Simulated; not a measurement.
# Electron bands of CrBr₂

A single layer of CrBr₂ with an oblique cell, 2.8 Å from its lowest to its highest nuclei, with a = 4.168 Å in the plane. The bands below were computed with PBEsol and spin–orbit coupling (a plane-wave cutoff of 420 eV and 12 × 12 × 1 k-points). Zero is the top of the valence band.

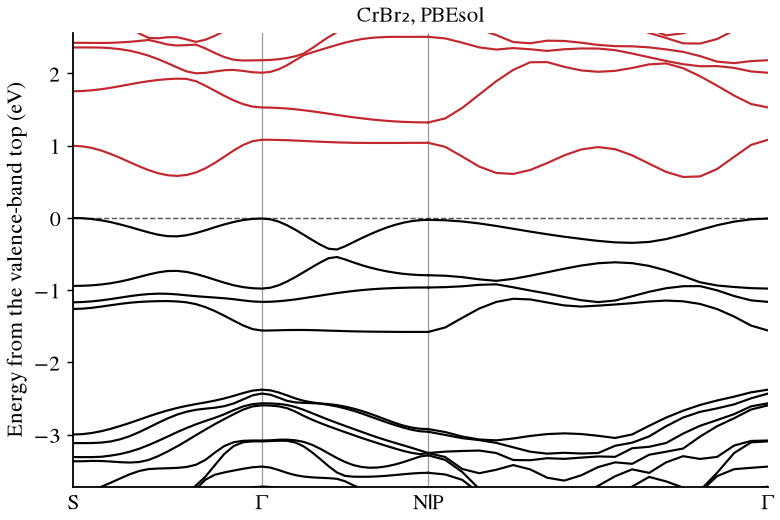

Along this path the valence-band top lies at S and the conduction-band bottom between Γ and P (about 25 % of the way from Γ). The gap between them is 0.57 eV and indirect; the smallest vertical gap is 0.73 eV, between P and Γ (about 20 % of the way from P). Another maximum, at Γ, lies only 8 meV lower. PBEsol as a rule gives too small a gap, so the measured one is probably larger.

| point | highest filled (eV) | lowest empty (eV) | difference (eV) |
| --- | --- | --- | --- |
| S | 0.00 | 1.00 | 1.00 |
| Γ | −0.01 | 1.08 | 1.09 |
| N | −0.03 | 1.04 | 1.07 |
| P | −0.03 | 1.04 | 1.07 |

Measured cost: 2.7 min on 2 threads of Arm Neoverse V2, shared host (SCF and bands, PBEsol, spin-orbit, CrBr2, 3 atoms, k-mesh 12×12×1, cutoff 420 eV).
